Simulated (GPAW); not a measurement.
**Cost against accuracy in the optics of GeSe2**

Aim: to see which settings the spectrum of GeSe2 depends on, and what each costs.

Main program and level: GPAW 26.7.0; DFT, PBE, plane-wave PAW (GPAW data sets), scalar-relativistic, RPA, optical limit.

**1. Set-up**

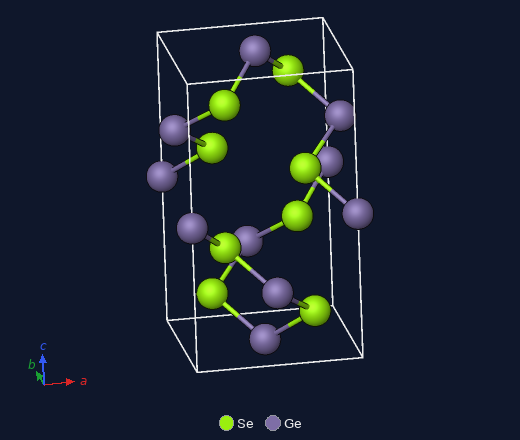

Start, viewed slightly off an axis; selenium green, germanium purple. This picture shows the conventional cell, with its axes. Some periodic images of atoms are drawn too.

**2. Ground state**

The self-consistent density comes first; it also tells whether there is a gap, which decides the occupations and the need for a Drude term.

This step: DFT, PBE, plane-wave PAW (GPAW data sets), scalar-relativistic, ground state (GPAW 26.7.0).

The input, gs.py:

```python
from ase import Atoms
from ase.dft.bandgap import bandgap
from gpaw import GPAW, PW, FermiDirac

atoms = Atoms(['Se', 'Se', 'Se', 'Se', 'Ge', 'Ge'],
              cell=[[-2.75365000, 2.75365000, 4.96870000],
                    [2.75365000, -2.75365000, 4.96870000],
                    [2.75365000, 2.75365000, -4.96870000]],
              scaled_positions=[[0.63800000, 0.61180000, 0.50620000],
                                [0.86820000, 0.36200000, 0.97380000],
                                [0.10560000, 0.13180000, 0.49380000],
                                [0.38820000, 0.89440000, 0.02620000],
                                [0.25000000, 0.75000000, 0.50000000],
                                [0.50000000, 0.50000000, 0.00000000]],
              pbc=[True, True, True])
atoms.calc = GPAW(mode=PW(500), xc='PBE', kpts={'size': (6, 6, 6), 'gamma': True},
                  occupations=FermiDirac(0.05), maxiter=150, txt='gs.txt')
print('energy (eV)', atoms.get_potential_energy())
print('Fermi level (eV)', atoms.calc.get_fermi_level())
print('valence electrons', atoms.calc.get_number_of_electrons())
print('gap (eV)', bandgap(atoms.calc, output=None)[0])
print('direct gap (eV)', bandgap(atoms.calc, direct=True, output=None)[0])
atoms.calc.write('gs.gpw')
```

Started as:

```sh
> OMP_NUM_THREADS=1 python gs.py
```

Numbers of over 12 decimals in the logs are rounded to 6 here.

What it wrote:

```text
__  _  _
 | _ |_)|_||  |
 |__||  | ||/\| - 26.7.0

Versions:
  Python: 3.12.14
  ASE:    3.29.0
  Numpy:  2.5.5
  Scipy:  1.18.1
  Libxc:  7.0.0

Input parameters:
  mode=PW(ecut=500.0),
  kpts=MonkhorstPack(size=(6, 6, 6), gamma=True),
  maxiter=150,
  occupations=Occupations(name='fermi-dirac', width=0.05, fixmagmom=False),
  xc=XC(name='PBE')

Diagonalizing LCAO Hamiltonian
Converting LCAO to pw mode

           Se
[...]
|         22 |        10.800 |     0.000 |
|         23 |        10.800 |     0.000 |

Gap: 1.079 eV
Transition (v -> c):
  (s=0, k=0, n=15, [0.00, 0.00, 0.00]) -> (s=0, k=35, n=16, [0.50, 0.50, 0.50])
Direct/indirect transitions are different
Direct gap: 1.447 eV
Transition at: (s=0, k=0, n=15, [0.00, 0.00, 0.00])

--- standard output ---
energy (eV) -24.279527
Fermi level (eV) 5.226065
valence electrons 32.0
gap (eV) 1.079043
direct gap (eV) 1.447100
[key lines of the parts left out:]
Converged in 9 steps
Free energy:     -24.279527
dipole moment: (-5.371010, -12.535894, 16.156418)  # |e|*Ang
```

It took 73 s on 1 thread of Arm Neoverse V2, shared host; peak memory 0.27 GiB.

Read-outs, printed or worked out from the files:

| Property | Result |
| --- | --- |
| energy | -24.28 eV |
| Fermi energy | 5.226 eV |
| gap on the k-mesh | 1.079 eV |
| direct gap on the mesh | 1.447 eV |
| electrons | 32 |

There is a gap, 1.08 eV on this mesh (points off the mesh can give less), so no carriers' term is needed.

**3. Bands for the response**

The response needs many more empty bands than the density does.

This step: DFT, PBE, plane-wave PAW (GPAW data sets), scalar-relativistic, bands at fixed density (GPAW 26.7.0).

The input, nscf.py:

```python
from ase.dft.bandgap import bandgap
from gpaw import GPAW, FermiDirac

calc = GPAW('gs.gpw').fixed_density(kpts={'size': (8, 8, 8), 'gamma': True}, nbands=71, convergence={'bands': 65},
                                    occupations=FermiDirac(0.001), txt='nscf.txt')
print('gap (eV)', bandgap(calc, output=None)[0])
print('direct gap (eV)', bandgap(calc, direct=True, output=None)[0])
print('top band over the Fermi level (eV)', min(calc.get_eigenvalues(kpt=k)[64] for k in range(len(calc.get_ibz_k_points()))) - calc.get_fermi_level())
calc.write('full.gpw', mode='all')
```

Started as:

```sh
> OMP_NUM_THREADS=1 python nscf.py
```

What it wrote:

```text
Diagonalizing LCAO Hamiltonian
Converting LCAO to pw mode
convergence criteria:
- Maximum integral of absolute [eigenst]ate change: 4e-08 eV^2 / valence electron
maximum number of iterations: 150

SCF iterations
|iter     |      energy | eigst |  dens |
|iter:   1||             | +3.58 |       |
|iter:   2||             | +2.33 |       |
|iter:   3||             | +1.27 |       |
[...]
|iter:  19||             | -6.80 |       |
|iter:  20||             | -7.19 |       |
|iter:  21||             | -7.52c|       |
SCF steps: 21
  __  _  _
 | _ |_)|_||  |
 |__||  | ||/\| - 26.7.0

Versions:
  Python: 3.12.14
  ASE:    3.29.0
  Numpy:  2.5.5
  Scipy:  1.18.1
  Libxc:  7.0.0

Input parameters:
  mode=PW(ecut=500.0),
  convergence={'bands': 65},
  gpts=array([35, 35, 35]),
  kpts=MonkhorstPack(size=(8, 8, 8), gamma=True),
  maxiter=150,
  nbands=71,
  occupations=Occupations(name='fermi-dirac', width=0.001, fixmagmom=False),
  parallel={},
  xc=XC(name='PBE')

--- standard output ---
gap (eV) 1.079043
direct gap (eV) 1.447100
top band over the Fermi level (eV) 21.375306
```

Wall time 16 min (1 thread); peak memory 0.62 GiB.

**4. Dielectric function, RPA**

Transitions between filled and empty bands, summed over the zone, give the optical response, so mesh, band count and broadening shape it.

The induced potential is part of this response.

This step: DFT, PBE, plane-wave PAW (GPAW data sets), scalar-relativistic, RPA, optical limit (GPAW 26.7.0).

The input, df.py:

```python
from gpaw.response.df import DielectricFunction

df = DielectricFunction('full.gpw', frequencies={'type': 'nonlinear', 'domega0': 0.03, 'omega2': 8},
                        ecut=50,
                        eta=0.15,
                        nbands=65,
                        txt='df.txt')
for direction in ['x', 'z']:
    df.get_dielectric_function(xc='RPA', direction=direction, filename=f'df_{direction}.csv')
```

Started as:

```sh
> OMP_NUM_THREADS=1 python df.py
```

What it wrote:

```text
Using integrator: PointIntegrator
NonLinearFrequencyDescriptor(from 0.000 to 38.575 eV, 430 points)
Nonperiodic BCs:  [False False False]
Using integrator: PointIntegrator
NonLinearFrequencyDescriptor(from 0.000 to 38.575 eV, 430 points)
Nonperiodic BCs:  [False False False]

Calculating chi0 body with:
    Ground state adapter containing:
    Number of spins: 1
    Number of kpoints: 512
    Number of irreducible kpoints: 78
    Number of completely occupied states: 16
    Number of partially occupied states: 16

    Linear response parametrization:
    q_c: [0.0, 0.0, 0.0]
[...]
Calculating chi0 optical extensions with:
    Ground state adapter containing:
    Number of spins: 1
    Number of kpoints: 512
    Number of irreducible kpoints: 78
    Number of completely occupied states: 16
    Number of partially occupied states: 16

    Linear response parametrization:
    Number of frequency points: 430
    Planewave cutoff: 50.0
    Number of bands: 65
    Number of planewaves: 129
    Broadening (eta): 0.15
Integrating chi0 head and wings.

Symmetries of q_c:
    Direct symmetries (Uq -> q): 4
    Indirect symmetries (TUq -> q): 4
In total 8 allowed symmetries.

78 groups of equivalent kpoints. 84.765625% reduction.

Integral kind: spectral function wings
```

Elapsed: 1.8 min, on 1 thread; peak memory 0.62 GiB.

Numbers from this step:

| Item | Value |
| --- | --- |
| electronic dielectric constant ε∞, mean over x, y and z (by symmetry where fewer were run) | 8.460 |
| main peak of Im epsilon, first axis | 4.881 eV |

The Im ε has structure finer than the step of the table below, so its rows give means over 1 eV, whole bins alone (the curve runs from 0 to 15.0 eV). Peaks (eV: height): E ∥ x 2.5: 6.96, 4.9: 8.64; E ∥ z 2.4: 7.85, 4.5: 9.96.

Values under the direct gap are tails of Lorentzian lines. The Im ε by photon energy; means over each step:

```csv
photon energy (eV),E ∥ x,E ∥ z
1,0.292,0.542
2,3.85,5.69
3,5.91,6.68
4,5.86,7.93
5,8.18,8.54
6,6.73,5.29
7,5.22,4.60
8,4.39,3.21
9,4.05,3.35
10,3.00,2.94
11,2.21,1.92
12,1.57,1.45
13,1.21,1.31
14,0.914,0.966
```

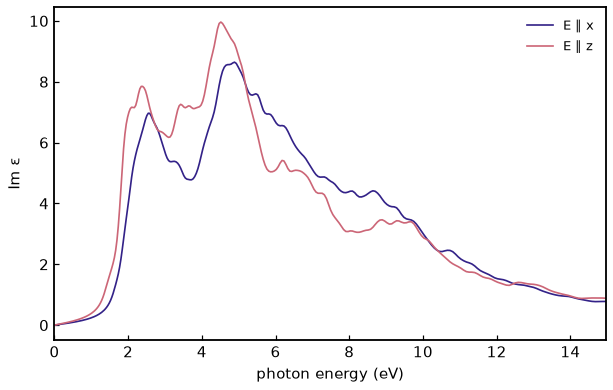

Im ε against photon energy.

**5. Long-range kernel, α = 0.2 with scissors of 1 eV**

The long-range kernel −α/q² adds an attraction of electron and hole with one typed parameter; it suits continuum excitons, not bound series.

This step: DFT, PBE, plane-wave PAW (GPAW data sets), scalar-relativistic, linear-response TDDFT with the long-range kernel, α = 0.2, optical limit (GPAW 26.7.0).

The input, df.py:

```python
from gpaw.response.df import DielectricFunction

df = DielectricFunction('full.gpw', frequencies={'type': 'nonlinear', 'domega0': 0.03, 'omega2': 8},
                        ecut=50,
                        eta=0.15,
                        nbands=65,
                        eshift=1,
                        txt='df.txt')
for direction in ['x']:
    df.get_dielectric_function(xc='LR0.2', direction=direction, filename=f'df_{direction}.csv')
```

Started as:

```sh
> OMP_NUM_THREADS=1 python df.py
```

What it wrote:

```text
Using integrator: PointIntegrator
NonLinearFrequencyDescriptor(from 0.000 to 38.575 eV, 430 points)
Nonperiodic BCs:  [False False False]
Using integrator: PointIntegrator
NonLinearFrequencyDescriptor(from 0.000 to 38.575 eV, 430 points)
Nonperiodic BCs:  [False False False]

Calculating chi0 body with:
    Ground state adapter containing:
    Number of spins: 1
    Number of kpoints: 512
    Number of irreducible kpoints: 78
    Number of completely occupied states: 16
    Number of partially occupied states: 16

    Linear response parametrization:
    q_c: [0.0, 0.0, 0.0]
[...]
Calculating chi0 optical extensions with:
    Ground state adapter containing:
    Number of spins: 1
    Number of kpoints: 512
    Number of irreducible kpoints: 78
    Number of completely occupied states: 16
    Number of partially occupied states: 16

    Linear response parametrization:
    Number of frequency points: 430
    Planewave cutoff: 50.0
    Number of bands: 65
    Number of planewaves: 129
    Broadening (eta): 0.15
Integrating chi0 head and wings.

Symmetries of q_c:
    Direct symmetries (Uq -> q): 4
    Indirect symmetries (TUq -> q): 4
In total 8 allowed symmetries.

78 groups of equivalent kpoints. 84.765625% reduction.

Integral kind: spectral function wings
```

The job ended after 1.8 min (1 thread; peak memory 0.62 GiB).

Read-outs, printed or worked out from the files:

| Quantity | Value |
| --- | --- |
| electronic dielectric constant ε∞ along x | 7.434 |
| main peak of Im epsilon, first axis | 5.610 eV |

The Im ε has structure finer than the step of the table below, so its rows give means over 1 eV, whole bins alone (the curve runs from 0 to 15.0 eV). Peaks (eV: height): base run 2.5: 6.96, 4.9: 8.64; long-range kernel, α = 0.2 with scissors of 1 eV 3.5: 8.71, 5.6: 9.66.

The runs together. Table of Im ε by photon energy; means over each step:

```
photon energy (eV)  base run  long-range kernel, α = 0.2 with scissors of 1 eV
                 1     0.292                                             0.104
                 2      3.85                                             0.432
                 3      5.91                                              5.25
                 4      5.86                                              7.01
                 5      8.18                                              7.01
                 6      6.73                                              8.79
                 7      5.22                                              6.73
                 8      4.39                                              5.10
                 9      4.05                                              4.30
                10      3.00                                              3.89
                11      2.21                                              2.85
                12      1.57                                              2.12
                13      1.21                                              1.51
                14     0.914                                              1.18
```

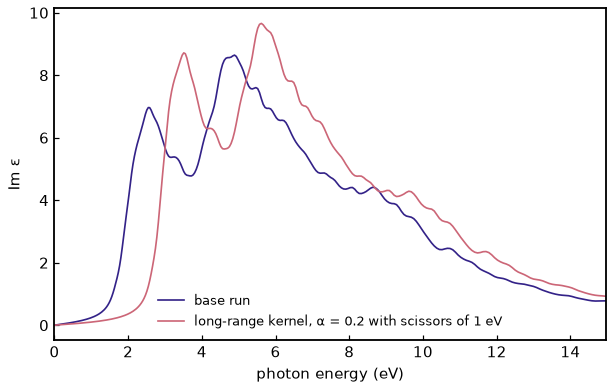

Im ε, plotted against photon energy.

ε∞ along x goes from 8.15 to 7.43 and the main peak goes from 4.88 to 5.61 eV, at about the same cost with the bands' step included (this step alone took 1.8 min, against 1.8 min). Kernel and scissors change together here, so their effects are mixed. The two runs hold different numbers of directions, so their times don't compare closely.

**6. Another setting tried**

In this try the input is made faulty on purpose, to show what that does.

This step: DFT, PBE, plane-wave PAW (GPAW data sets), scalar-relativistic, RPA, optical limit (GPAW 26.7.0).

The input, df.py:

```python
from gpaw.response.df import DielectricFunction

df = DielectricFunction('full.gpw', frequencies={'type': 'nonlinear', 'domega0': 0.03, 'omega2': 8},
                        ecut=1,
                        eta=0.15,
                        nbands=65,
                        txt='df.txt')
for direction in ['x']:
    df.get_dielectric_function(xc='RPA', direction=direction, filename=f'df_{direction}.csv')
```

Started as:

```sh
> OMP_NUM_THREADS=1 python df.py
```

What it wrote:

```text
Using integrator: PointIntegrator
NonLinearFrequencyDescriptor(from 0.000 to 38.575 eV, 430 points)
Nonperiodic BCs:  [False False False]
Using integrator: PointIntegrator
NonLinearFrequencyDescriptor(from 0.000 to 38.575 eV, 430 points)
Nonperiodic BCs:  [False False False]

Calculating chi0 body with:
    Ground state adapter containing:
    Number of spins: 1
    Number of kpoints: 512
    Number of irreducible kpoints: 78
    Number of completely occupied states: 16
    Number of partially occupied states: 16

    Linear response parametrization:
    q_c: [0.0, 0.0, 0.0]
    Number of frequency points: 430
    Planewave cutoff: 1.0
    Number of bands: 65
    Number of planewaves: 1
    Broadening (eta): 0.15

Integrating chi0 body.

Symmetries of q_c:
    Direct symmetries (Uq -> q): 4
    Indirect symmetries (TUq -> q): 4
In total 8 allowed symmetries.

78 groups of equivalent kpoints. 84.765625% reduction.

Integral kind: spectral function

Calculating chi0 optical extensions with:
    Ground state adapter containing:
    Number of spins: 1
    Number of kpoints: 512
    Number of irreducible kpoints: 78
    Number of completely occupied states: 16
    Number of partially occupied states: 16

    Linear response parametrization:
    Number of frequency points: 430
    Planewave cutoff: 1.0
    Number of bands: 65
    Number of planewaves: 1
    Broadening (eta): 0.15
Integrating chi0 head and wings.

Symmetries of q_c:
    Direct symmetries (Uq -> q): 4
    Indirect symmetries (TUq -> q): 4
In total 8 allowed symmetries.

78 groups of equivalent kpoints. 84.765625% reduction.

Integral kind: spectral function wings
```

Wall time 1.8 min (1 thread); peak memory 0.32 GiB.

The run finished. A setting was moved off its sound value on purpose, so it serves as a test and not as the result.

The fault put into the input: a local-field cutoff so low that hardly any G vector is left.

The base run's input doesn't have this fault.

ε∞ along x goes from 8.15 to 10.0 and the main peak goes from 4.88 to 4.76 eV, at about the same cost with the bands' step included (this step alone took 1.8 min, against 1.8 min).

The Im ε has structure finer than the step of the table below, so its rows give means over 1 eV, whole bins alone (the curve runs from 0 to 15.0 eV). Peaks (eV: height): sound run 2.5: 6.96, 4.9: 8.64; this run 4.7: 13.4.

The runs together. The Im ε by photon energy; means over each step:

| photon energy (eV) | sound run | this run |
| --- | --- | --- |
| 1 | 0.292 | 0.368 |
| 2 | 3.85 | 4.74 |
| 3 | 5.91 | 7.19 |
| 4 | 5.86 | 9.25 |
| 5 | 8.18 | 12.5 |
| 6 | 6.73 | 8.93 |
| 7 | 5.22 | 6.00 |
| 8 | 4.39 | 4.80 |
| 9 | 4.05 | 3.99 |
| 10 | 3.00 | 2.53 |
| 11 | 2.21 | 1.83 |
| 12 | 1.57 | 1.28 |
| 13 | 1.21 | 0.955 |
| 14 | 0.914 | 0.766 |

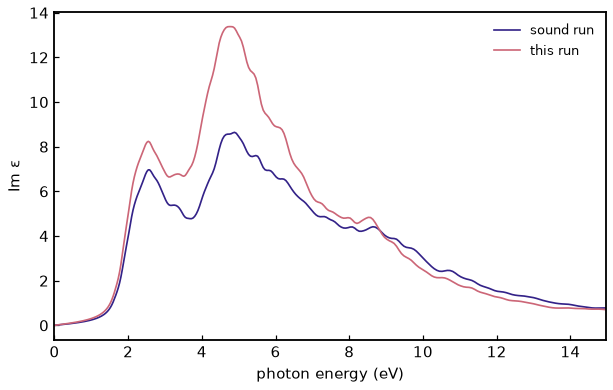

Im ε against photon energy.

**7. Scissors of 1.5 eV**

The gap is opened by hand; the transitions move up and the static response falls.

df.py, as its differences from that of step 6:

```diff
@@ -3,5 +3,6 @@
 df = DielectricFunction('full.gpw', frequencies={'type': 'nonlinear', 'domega0': 0.03, 'omega2': 8},
-                        ecut=1,
+                        ecut=50,
                         eta=0.15,
                         nbands=65,
+                        eshift=1.5,
                         txt='df.txt')
```

Started as:

```sh
> OMP_NUM_THREADS=1 python df.py
```

What it wrote:

```text
Using integrator: PointIntegrator
NonLinearFrequencyDescriptor(from 0.000 to 38.575 eV, 430 points)
Nonperiodic BCs:  [False False False]
Using integrator: PointIntegrator
NonLinearFrequencyDescriptor(from 0.000 to 38.575 eV, 430 points)
Nonperiodic BCs:  [False False False]

Calculating chi0 body with:
    Ground state adapter containing:
    Number of spins: 1
    Number of kpoints: 512
    Number of irreducible kpoints: 78
    Number of completely occupied states: 16
    Number of partially occupied states: 16

    Linear response parametrization:
    q_c: [0.0, 0.0, 0.0]
[...]
Calculating chi0 optical extensions with:
    Ground state adapter containing:
    Number of spins: 1
    Number of kpoints: 512
    Number of irreducible kpoints: 78
    Number of completely occupied states: 16
    Number of partially occupied states: 16

    Linear response parametrization:
    Number of frequency points: 430
    Planewave cutoff: 50.0
    Number of bands: 65
    Number of planewaves: 129
    Broadening (eta): 0.15
Integrating chi0 head and wings.

Symmetries of q_c:
    Direct symmetries (Uq -> q): 4
    Indirect symmetries (TUq -> q): 4
In total 8 allowed symmetries.

78 groups of equivalent kpoints. 84.765625% reduction.

Integral kind: spectral function wings
```

Elapsed: 1.9 min, on 1 thread; peak memory 0.62 GiB.

Numbers from this step:

```
electronic dielectric constant ε∞ along x : 6.360
main peak of Im epsilon, first axis       : 6.381 eV
```

[end of part 1 of 2]

[Machine, clock and banner lines and Python warnings are left out of the logs.]

[Logs are printed without paths, hosts, clocks, repeated set-up lines and the standing remarks that a program may print on its own settings, such as how far it seeks lower states.]

[Hosts, paths, dates, database ids (printed as entryN), source tags and the programs' standing remarks are cut or masked in the printed files.]
